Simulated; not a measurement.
**H$_{2}$O: single-point calculation**

The run: single-point calculation of H$_{2}$O. Method and program: RKS wB97X-V/def2-TZVPP.

The geometry comes from this level: PBE0-D4/def2-TZVP.

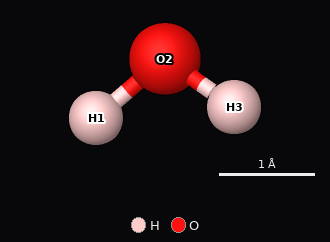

Figure 1. The structure as given in the input (ball-and-stick view, seen at a tilt; atoms are numbered from 1 in the order of the input). Bond lengths as drawn: H–O 0.96 Å.

Input
```yaml
crystal:
  periodic: [false, false, false]
  atoms:
    - {symbol: H, position_ang: [0.767273, 1.936380, 1.472960]}
    - {symbol: O, position_ang: [0.065311, 1.670388, 2.070684]}
    - {symbol: H, position_ang: [-0.560820, 2.397446, 2.059075]}
basis:
  gaussian: {orbitals: def2-TZVPP}
hamiltonian: {xc: {name: wB97X-V}}
```

Hardware: 5 CPU threads, shared host.

Run as:
```bash
dft run in.yaml --threads 5 --pin off --events-out ev --progress --plain --max-ram 66560MiB --backend cpu
```

The program's output
```
Functional definition: wB97X-V
  name "wB97X-V"
  cite "Mardirossian & Head-Gordon, Phys. Chem. Chem. Phys. 16, 9904 (2014) doi:10.1039/C3CP54374A"
  cite "Becke, J. Chem. Phys. 107, 8554 (1997) doi:10.1063/1.475007"
  cite "Vydrov & Van Voorhis, J. Chem. Phys. 133, 244103 (2010) doi:10.1063/1.3521275"
  parameter omega = 0.3/bohr
  parameter cx = 0.167
  parameter cx1 = 0.603
  parameter cx2 = 1.194
  parameter css0 = 0.556
  parameter css1 = -0.257
  parameter cos0 = 1.219
  parameter cos1 = -1.850
  parameter b = 6.0
  parameter c = 0.01
  exchange = spin_sum(e_x_unif_sr(omega)*poly(b97_u_x, 1 - cx, cx1, cx2)) + cx*exact_x_sr(omega) + exact_x_lr(omega)
  correlation = spin_sum(e_c_pw_same_spin*poly(b97_u_same, css0, css1))
      + integral(e_c_pw_opposite_spin*poly(b97_u_opposite, cos0, cos1)) + vv10(b, c)
269 factors; their error is unknown
69 factors; integrals over basis functions are off by at most 2.2e-5 eV
mean field evaluation 1: about -2076.8869 eV, gradient 4.4e1 eV
mean field evaluation 2: about -2076.7379 eV, gradient 4.6e1 eV
mean field evaluation 4: about -2079.8835 eV, gradient 2.6e-1 eV
mean field evaluation 8: about -2079.8877 eV, gradient 1.3e-3 eV
mean field -2079.88767138 eV, -76.4344621246 hartree, gradient 2.2e-5 eV, S^2 0.000000; 0 other end points of the search recorded, 0 dependent functions left out
reference -2079.88767048 eV, -76.4344620917 hartree; 5, 5 occupied and 54, 54 virtual orbitals, 269 factors
Total energy: -2079.88767048 eV, -76.4344620917 hartree
```

Results in brief

- outcome: converged
- total energy: −2079.8877 eV
- SCF solution under orbital rotations: stable
- peak memory: 1.1 GiB

Time and hardware: the wB97X-V/def2-TZVPP run behind this (3 atoms in its input) took 0.35 s (wall time) on 5 threads of AMD EPYC 7R13. The machine was shared, so the time is rough. The program was a development build.
